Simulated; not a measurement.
# Phonons of MgO (Periclase, Fm-3m) against volume, part 2 of 3

Wanted: Grüneisen parameters and pressure coefficients of the modes of MgO (Periclase, Fm-3m).

DFT PBEsol, scalar-relativistic, plane waves, PAW; PAW set soft_1.

So far. Step 3 (Tight relaxation): The forces vanish by symmetry and the pressure is -0.005 GPa, within the tolerances set. The cell now holds 9.36 Å³/atom.

The database entry behind the starting cell differs from later determinations by our own check (about 0.1 % long), so it need not match the best structure at ambient conditions.

## Step 4: Zone-centre response at rest

The modes at rest are the reference of the series, and the response to a field gives the dielectric tensor and the Born charges.

File input.yaml:

```yaml
crystal:
  lattice:
    - [0.0, 2.1074832132, 2.1074832132]
    - [2.1074832132, 0.0, 2.1074832132]
    - [2.1074832132, 2.1074832132, 0.0]
  atoms:
    - { symbol: O, position: [0.5, 0.5, 0.5] }
    - { symbol: Mg, position: [0.0, 0.0, 0.0] }
kpoints:
  mp_grid: { grid: [12, 12, 12] }
hamiltonian:
  xc: pbesol
  pseudopotentials: { kind: paw, paw: { folder: soft_1 }, xc_functional: pbe }
scf:
  occupations: { method: fixed }
output:
  eigenvalues: true
phonons:
  method: dfpt
  dielectric: true
  rigid_motions: translations
  raman: true
```

Command:

```sh
> dft run input.yaml --threads 4 --pin off --max-ram 10240MiB --backend cpu --events-out ev --progress --plain --runs-dir out
```

Numbers of over 12 decimals in the logs are rounded to 6 here.

The log of the run:

```text
[...]
Crystal: 2 atoms, lattice volume = 18.721 Å³
Basis set: ecut = 420 eV, 339 PW (Γ), exchange–correlation on 40×40×40 points (8 copies of the dense FFT grid, shifted against one another)
Bands: 12, of which v1, the nominal top of the filled ones, is band 8 counted from 1 (7 counted from 0)
Symmetry: 48 space group operations
k-points: 163 of 1728 (irreducible under 8 space group operations, time reversal used)
[...]
SCF iter   1: F=—  HF=-2475.879365 eV  |F-HF|=—  |Δ(HF+E_count)|=         —  Δρ=7.14e-2  dr2=4.76e-1  ethr=3.10e-3  ⟨swp⟩=4.5  Hψ=10536  notcnv=0  defer=199
[...]
SCF iter   8: F=-2475.874240 eV  HF=-2475.874240 eV  |F-HF|=4.55e-12  |Δ(HF+E_count)|=  5.08e-10  Δρ=2.12e-7  dr2=4.35e-12  ethr=1.00e-12  ⟨swp⟩=7.0  Hψ=10568  notcnv=0
SCF 1 converged in 8 iterations: F = -2475.874240 eV  dr2 = 4.35e-12
[...]
NSCF: frozen V_eff on 1 k-points
DFPT response loops at Γ: preconditioner auto → none (the input reference at scf.mixing.eps_inf says where Resta's filter doesn't serve); β = 0.50; Broyden in place of MSR1
── the response to a field inside a basis, on 12×12×12 k-points: an SCF that follows is theirs, and a resumed run solves both again ──
Bands: 9, of which v1, the nominal top of the filled ones, is band 8 counted from 1 (7 counted from 0)
k-points: 182 of 1728 (irreducible under 12 space group operations)
[...]
Eigensolver: Dense (182 Hₖ)
SCF iter   1: F=—  HF=-2475.875602 eV  |F-HF|=—  |Δ(HF+E_count)|=         —  Δρ=5.73e-4  dr2=8.68e-6  ethr=1.00e-1
[...]
SCF iter   5: F=-2475.875608 eV  HF=-2475.875608 eV  |F-HF|=3.05e-11  |Δ(HF+E_count)|=   5.19e-9  Δρ=9.47e-7  dr2=4.78e-11  ethr=2.47e-11
SCF 1 converged in 5 iterations: F = -2475.875608 eV  dr2 = 4.78e-11
[...]
SCF converged after 8 iterations
Free energy (F): -2475.874240 eV
[...]
Internal energy: -2475.874240 eV  (E = F + TS)
E sigma→0 (E₀):  -2475.874240 eV
Fermi energy:    7.908777 eV
[...]
--- Band table (eV; the first three rows and the last of 163) ---
  k-point 0: bands = [... 4 lower, -9.2709, 7.9088, 7.9088, 7.9088, 12.5291, 23.5484, 23.5484, 23.5484]
  k-point 1: bands = [... 4 lower, -9.1933, 7.4306, 7.8612, 7.8612, 12.9889, 22.5704, 23.7171, 23.7171]
  k-point 2: bands = [... 4 lower, -8.9740, 6.3821, 7.7341, 7.7341, 13.9557, 21.1950, 24.1167, 24.1167]
  k-point 162: bands = [... 4 lower, -7.6378, 4.9361, 4.9361, 6.1251, 19.3973, 19.3973, 19.9585, 23.2874]
--- Phonons (Γ-DFPT): 2 representative perturbations + reference, on 163 of 1728 k-points (Σ response iterations 7) ---
  k mesh reduced under 8 symmetry operations, with k and −k counted as one. Each operation leaves every solved perturbation unchanged. A smaller set is not considered because the run solves the response to a homogeneous field
  ASR residual: 1.483e-4 → 0.000e0 eV/Å²; symmetrization residual: 1.900e-6 eV/Å²
  ASR residual per site (eV/Å²): 1.48e-4 9.83e-5
  Γ frequencies (cm⁻¹): 0.00 0.00 0.00 387.15 387.15 387.15
  ε∞ (high-frequency dielectric tensor):
        3.245086    -0.000000     0.000000
        0.000000     3.245086    -0.000000
        0.000000     0.000000     3.245086
  ε⁰ (static dielectric tensor: ions relaxed, cell fixed):
       10.374485     0.000000     0.000000
        0.000000    10.374485     0.000000
       -0.000000     0.000000    10.374485
  ε⁰ − ε∞ (ionic part):
        7.129399     0.000000    -0.000000
        0.000000     7.129399     0.000000
       -0.000000     0.000000     7.129399
  softest optical mode at Γ: 387.15 cm⁻¹; the repairs (sum rule, projections) moved no ω² at Γ by more than (1.65 cm⁻¹)²
  Born effective charges Z* (e; rows j = field, columns β = displacement):
    site 0:
        -1.98049   -0.00000    0.00000
        -0.00000   -1.98049   -0.00000
         0.00000    0.00000   -1.98049
    site 1:
         1.98049    0.00000   -0.00000
         0.00000    1.98049    0.00000
         0.00000   -0.00000    1.98049
  Z* charge neutrality: 8.726e-6 e pre-enforcement
  k-mesh period / interband length: 35.8 Å / 1.48 Å = 24.20 at k = (0.0000, 0.0000, 0.0000), direct gap 4.620 eV — 14 or more, which is no proof of convergence
  Raman tensors (in the event stream and the table raman_tensors.tsv): an entry may err by 2.1e-4 Å², one of the second-order susceptibility by 2.3e-20 pm/V (basis, points and sum rule); their sum over the sites missed zero by 5.029e-22 Å² ahead of its enforcement
  optical modes at Γ without the LO–TO term, one row a degenerate level:
      ω (cm⁻¹)  modes    IR ((D/Å)²/amu)  static Raman (Å⁴/amu)  depolarisation
        387.15      3            28.1378                 0.0000               —
  optical modes at Γ + LO–TO along q̂ = [1.0000, 0.0000, 0.0000]:
      ω (cm⁻¹)  modes    IR ((D/Å)²/amu)  static Raman (Å⁴/amu)  depolarisation
        387.15      2            18.7585                 0.0000               —
        692.22      1             9.3793                 0.0000               —
  optical modes at Γ + LO–TO along q̂ = [0.0000, 1.0000, 0.0000]:
      ω (cm⁻¹)  modes    IR ((D/Å)²/amu)  static Raman (Å⁴/amu)  depolarisation
        387.15      2            18.7585                 0.0000               —
        692.22      1             9.3793                 0.0000               —
  optical modes at Γ + LO–TO along q̂ = [0.0000, 0.0000, 1.0000]:
      ω (cm⁻¹)  modes    IR ((D/Å)²/amu)  static Raman (Å⁴/amu)  depolarisation
        387.15      2            18.7585                 0.0000               —
        692.22      1             9.3793                 0.0000               —
```

Elapsed: 1.7 min, on 4 threads of Arm Neoverse N1, shared host; peak memory 0.94 GiB; 6.6 min of CPU time.

Numbers from this step:

| Quantity | Value |
| --- | --- |
| sum-rule residual before enforcement | 1.48e-4 eV/Å² |
| miss of the charge sum rule | 8.73e-6 e |
| point group | m-3m |
| highest optical mode at the zone centre (no LO-TO term) | 387.1 cm⁻¹ |
| lowest optical zone-centre mode | 387.1 cm⁻¹ |
| mean high-frequency dielectric constant | 3.245 |
| largest Born charge (third of the trace) | -1.980 e |
| mean static dielectric constant | 10.37 |
| top of the zone-centre spectrum with the field | 692.2 cm⁻¹ |

Without the LO-TO term. Patterns of degenerate modes are one choice out of their space. Modes at Γ, with each element's share of the kinetic energy:

```
mode  frequency (cm⁻¹)  symmetry  O %  Mg %
   1               0.0  acoustic   40    60
   2               0.0  acoustic   40    60
   3               0.0  acoustic   40    60
   4             387.1       T1u   60    40
   5             387.1       T1u   60    40
   6             387.1       T1u   60    40
```

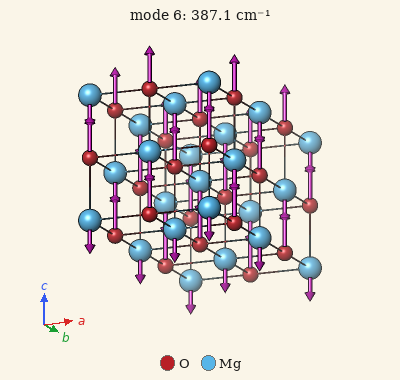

Displacement patterns of mode 6 at Γ; arrows are exaggerated. 1×2×1 conventional cells are drawn. Some periodic images of atoms are drawn too.

Optical modes at the zone centre, without and with the macroscopic field of the longitudinal modes; each column is sorted by frequency, so a row need not hold one and the same mode. Modes with and without the field, by row:

```
rank among optical modes  no field (cm⁻¹)  q along (1, 0, 0) (cm⁻¹)
                       1            387.1                     387.1
                       2            387.1                     387.1
                       3            387.1                     692.2
```

Born charge (rows field, columns displacement) (e), principal values of the symmetric part by kind of site:

```
atom  atoms with these values    low  middle   high   mean
  O1                        1  -1.98   -1.98  -1.98  -1.98
 Mg2                        1   1.98    1.98   1.98   1.98
```

In full for O1:

```
-1.98  0.00  0.00
 0.00 -1.98  0.00
 0.00  0.00 -1.98
```

High-frequency dielectric tensor:

```
3.25 0.00 0.00
0.00 3.25 0.00
0.00 0.00 3.25
```

Static dielectric tensor (ions relaxed, fixed cell):

```
10.37  0.00  0.00
 0.00 10.37  0.00
 0.00  0.00 10.37
```

Transverse modes. Lines of the infrared spectrum (strongest = 100):

```
position (cm⁻¹)  label  relative intensity
            387    T1u                 100
```

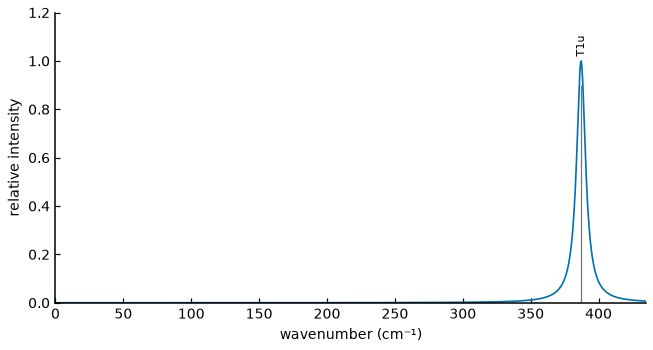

The infrared spectrum, broadened with Lorentzians of width 8 cm⁻¹; bars mark the lines.

Before it was imposed, the acoustic sum rule was missed by 1.5e-4 eV/Å² and the charge sum rule by 8.7e-6 e. Small misses are needed for a sound result but don't prove that mesh and cutoff are converged. The lowest optical mode is real, 387 cm⁻¹.

## Step 5: Ground state of a member: 1.06 times the volume at rest

The cell is set to 1.06 times the volume at rest; symmetry leaves nothing else free, so this is a single point.

input.yaml, the sections that differ from step 4:

```yaml
crystal:
  lattice:
    - [0.0, 2.1488169072, 2.1488169072]
    - [2.1488169072, 0.0, 2.1488169072]
    - [2.1488169072, 2.1488169072, 0.0]
  atoms:
    - { symbol: O, position: [0.5, 0.5, 0.5] }
    - { symbol: Mg, position: [0.0, 0.0, 0.0] }
output:
  forces: true
  stress: true
  eigenvalues: true
# kpoints, hamiltonian, scf: as in step 4
# phonons: removed
```

The log of the run:

```text
[...]
Crystal: 2 atoms, lattice volume = 19.844 Å³
Basis set: ecut = 420 eV, 387 PW (Γ), exchange–correlation on 48×48×48 points (8 copies of the dense FFT grid, shifted against one another)
Bands: 12, of which v1, the nominal top of the filled ones, is band 8 counted from 1 (7 counted from 0)
Symmetry: 48 space group operations
[...]
k-points: 72 of 1728
[...]
SCF iter   1: F=—  HF=-2475.861860 eV  |F-HF|=—  |Δ(HF+E_count)|=         —  Δρ=7.19e-2  dr2=5.07e-1  ethr=3.10e-3  ⟨swp⟩=4.5  Hψ=4681  notcnv=0  defer=85
[...]
SCF iter   7: F=-2475.844166 eV  HF=-2475.844166 eV  |F-HF|=7.82e-11  |Δ(HF+E_count)|=   5.99e-8  Δρ=1.53e-6  dr2=1.98e-10  ethr=3.09e-10  ⟨swp⟩=2.0  Hψ=2972  notcnv=0
SCF 1 converged in 7 iterations: F = -2475.844166 eV  dr2 = 1.98e-10
[...]
SCF converged after 7 iterations
Free energy (F): -2475.844166 eV
[...]
Internal energy: -2475.844166 eV  (E = F + TS)
E sigma→0 (E₀):  -2475.844166 eV
Fermi energy:    7.212515 eV
[...]
--- Stress (GPa, compression-positive) ---
       -8.142982       0.000000       0.000000
        0.000000      -8.142982      -0.000000
       -0.000000       0.000000      -8.142982
  P = ⅓ Tr σ = -8.1430 GPa (-81.430 kbar)
--- Band table (eV; the first three rows and the last of 72) ---
  k-point 0: bands = [... 4 lower, -9.6784, 7.2125, 7.2125, 7.2125, 11.2951, 22.5275, 22.5275, 22.5275]
  k-point 1: bands = [... 4 lower, -9.6087, 6.7400, 7.1698, 7.1698, 11.7613, 21.5638, 22.6816, 22.6816]
  k-point 2: bands = [... 4 lower, -9.4122, 5.7299, 7.0549, 7.0549, 12.7302, 20.1896, 23.0330, 23.0330]
  k-point 71: bands = [... 4 lower, -8.2204, 4.4183, 4.4183, 5.5331, 18.3137, 18.3137, 18.5826, 21.8463]
```

Run time: 0.76 s. Hardware: 4 threads; peak memory 0.26 GiB.

Numbers from this step:

```
pressure          : -8.143 GPa
gap on the k-mesh : 4.083 eV
volume per atom   : 9.922 Å³
```

The forces vanish by symmetry, at a pressure of -8.14 GPa.

## Step 6: Modes of this member: 1.06 times the volume at rest

The zone-centre modes follow for 1.06 times the volume at rest, with the response to a field.

input.yaml, as its differences from that of step 5:

```diff
@@ -16,4 +16,6 @@
 output:
-  forces: true
-  stress: true
   eigenvalues: true
+phonons:
+  method: dfpt
+  dielectric: true
+  rigid_motions: translations
```

The log of the run:

```text
[...]
Crystal: 2 atoms, lattice volume = 19.844 Å³
Basis set: ecut = 420 eV, 387 PW (Γ), exchange–correlation on 48×48×48 points (8 copies of the dense FFT grid, shifted against one another)
Bands: 12, of which v1, the nominal top of the filled ones, is band 8 counted from 1 (7 counted from 0)
Symmetry: 48 space group operations
k-points: 163 of 1728 (irreducible under 8 space group operations, time reversal used)
[...]
SCF iter   1: F=—  HF=-2475.861834 eV  |F-HF|=—  |Δ(HF+E_count)|=         —  Δρ=7.19e-2  dr2=5.07e-1  ethr=3.10e-3  ⟨swp⟩=4.5  Hψ=10592  notcnv=0  defer=182
[...]
SCF iter   8: F=-2475.844166 eV  HF=-2475.844166 eV  |F-HF|=9.09e-13  |Δ(HF+E_count)|=  1.14e-10  Δρ=9.08e-8  dr2=1.25e-12  ethr=1.00e-12  ⟨swp⟩=7.0  Hψ=10277  notcnv=0
SCF 1 converged in 8 iterations: F = -2475.844166 eV  dr2 = 1.25e-12
[...]
SCF converged after 8 iterations
Free energy (F): -2475.844166 eV
[...]
Internal energy: -2475.844166 eV  (E = F + TS)
E sigma→0 (E₀):  -2475.844166 eV
Fermi energy:    7.212512 eV
[...]
--- Band table (eV; the first three rows and the last of 163) ---
  k-point 0: bands = [... 4 lower, -9.6784, 7.2125, 7.2125, 7.2125, 11.2951, 22.5275, 22.5275, 22.5275]
  k-point 1: bands = [... 4 lower, -9.6087, 6.7400, 7.1698, 7.1698, 11.7613, 21.5638, 22.6816, 22.6816]
  k-point 2: bands = [... 4 lower, -9.4122, 5.7299, 7.0549, 7.0549, 12.7302, 20.1896, 23.0330, 23.0330]
  k-point 162: bands = [... 4 lower, -8.2204, 4.4183, 4.4183, 5.5331, 18.3137, 18.3137, 18.5826, 21.8463]
[...]
ASR residual: 6.715e-5 → 0.000e0 eV/Å²; symmetrization residual: 1.431e-6 eV/Å²
  ASR residual per site (eV/Å²): 6.71e-5 3.46e-5
  Γ frequencies (cm⁻¹): 0.00 0.00 0.00 333.51 333.51 333.51
  ε∞ (high-frequency dielectric tensor):
        3.322523    -0.000000     0.000000
       -0.000000     3.322523    -0.000000
       -0.000000     0.000000     3.322523
  ε⁰ (static dielectric tensor: ions relaxed, cell fixed):
       12.618312    -0.000000     0.000000
       -0.000000    12.618312    -0.000000
       -0.000000    -0.000000    12.618312
  ε⁰ − ε∞ (ionic part):
        9.295789     0.000000     0.000000
        0.000000     9.295789    -0.000000
        0.000000    -0.000000     9.295789
[...]
Born effective charges Z* (e; rows j = field, columns β = displacement):
    site 0:
        -2.00576   -0.00000   -0.00000
         0.00000   -2.00576    0.00000
         0.00000   -0.00000   -2.00576
    site 1:
         2.00576    0.00000    0.00000
         0.00000    2.00576   -0.00000
         0.00000    0.00000    2.00576
  Z* charge neutrality: 1.678e-6 e pre-enforcement
[...]
optical modes at Γ without the LO–TO term, one row a degenerate level:
      ω (cm⁻¹)  modes    IR ((D/Å)²/amu)
        333.51      3            28.8604
  optical modes at Γ + LO–TO along q̂ = [1.0000, 0.0000, 0.0000]:
      ω (cm⁻¹)  modes    IR ((D/Å)²/amu)
        333.51      2            19.2403
        649.95      1             9.6201
  optical modes at Γ + LO–TO along q̂ = [0.0000, 1.0000, 0.0000]:
      ω (cm⁻¹)  modes    IR ((D/Å)²/amu)
        333.51      2            19.2403
        649.95      1             9.6201
  optical modes at Γ + LO–TO along q̂ = [0.0000, 0.0000, 1.0000]:
      ω (cm⁻¹)  modes    IR ((D/Å)²/amu)
        333.51      2            19.2403
        649.95      1             9.6201
```

Elapsed: 8.6 s, on 4 threads; peak memory 0.4 GiB; 31 s of CPU time.

This step gave:

```yaml
sum_rule_residual_before_enforcement: 6.71e-5 eV/Å²
miss_of_the_charge_sum_rule: 1.68e-6 e
highest_optical_mode_at_the_zone_centre_no_lo_to_term: 333.5 cm⁻¹
lowest_optical_zone_centre_mode: 333.5 cm⁻¹
mean_high_frequency_dielectric_constant: 3.322
largest_born_charge_third_of_the_trace: -2.006 e
mean_static_dielectric_constant: 12.62
top_of_the_zone_centre_spectrum_with_the_field: 650.0 cm⁻¹
```

Without the LO-TO term. Patterns of degenerate modes are one choice out of their space. Modes at Γ, with each element's share of the kinetic energy:

```
mode  frequency (cm⁻¹)  symmetry  O %  Mg %
   1               0.0  acoustic   40    60
   2               0.0  acoustic   40    60
   3               0.0  acoustic   40    60
   4             333.5       T1u   60    40
   5             333.5       T1u   60    40
   6             333.5       T1u   60    40
```

Transverse modes. Lines of the infrared spectrum (strongest = 100):

```
position (cm⁻¹)  label  relative intensity
            334    T1u                 100
```

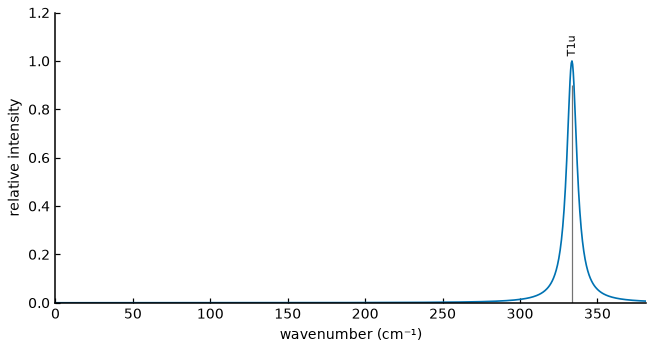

The infrared spectrum, broadened with Lorentzians of width 8 cm⁻¹; bars mark the lines.

The optical mode without the LO-TO term lies at 333.5 cm⁻¹.

For the highest optical mode at the zone centre (no LO-TO term), step 4 gave 387 cm⁻¹; this run, with volume ratio 1.06, gives 334 cm⁻¹ (-14 %).

## Step 7: Ground state of a member: 0.9 times the volume at rest

The cell is set to 0.9 times the volume at rest; symmetry leaves nothing else free, so this is a single point.

input.yaml, the sections that differ from step 6:

```yaml
crystal:
  lattice:
    - [0.0, 2.0347526706, 2.0347526706]
    - [2.0347526706, 0.0, 2.0347526706]
    - [2.0347526706, 2.0347526706, 0.0]
  atoms:
    - { symbol: O, position: [0.5, 0.5, 0.5] }
    - { symbol: Mg, position: [0.0, 0.0, 0.0] }
output:
  forces: true
  stress: true
  eigenvalues: true
# kpoints, hamiltonian, scf: as in step 6
# phonons: removed
```

The log of the run:

```text
[...]
Crystal: 2 atoms, lattice volume = 16.849 Å³
Basis set: ecut = 420 eV, 331 PW (Γ), exchange–correlation on 40×40×40 points (8 copies of the dense FFT grid, shifted against one another)
Bands: 12, of which v1, the nominal top of the filled ones, is band 8 counted from 1 (7 counted from 0)
Symmetry: 48 space group operations
[...]
k-points: 72 of 1728
[...]
--- Band table (eV; the first three rows and the last of 72) ---
  k-point 0: bands = [... 4 lower, -8.4740, 9.2812, 9.2812, 9.2812, 14.9820, 25.4997, 25.4997, 25.4997]
  k-point 1: bands = [... 4 lower, -8.3806, 8.7906, 9.2241, 9.2241, 15.4303, 24.4937, 25.6956, 25.6956]
  k-point 2: bands = [... 4 lower, -8.1157, 7.6704, 9.0721, 9.0721, 16.3852, 23.1197, 26.1827, 26.1827]
  k-point 71: bands = [... 4 lower, -6.4894, 5.9659, 5.9659, 7.2938, 21.4808, 21.4808, 22.6341, 26.0988]
[key lines of the parts left out:]
SCF converged after 7 iterations
Free energy (F): -2475.764252 eV
Fermi energy:    9.281186 eV
P = ⅓ Tr σ = 20.5981 GPa (205.981 kbar)
```

It took 0.61 s on 4 threads; peak memory 0.25 GiB.

This step gave:

- pressure: 20.60 GPa
- gap on the k-mesh: 5.701 eV
- volume per atom: 8.424 Å³

The forces vanish by symmetry, at a pressure of 20.60 GPa.

(Part 2 of 3 ends here.)

[Logs are printed without paths, hosts, clocks, repeated set-up lines and the standing remarks that a program may print on its own settings, such as how far it seeks lower states.]

[Hosts, paths, dates, database ids (printed as entryN), source tags and the programs' standing remarks are cut or masked in the printed files.]
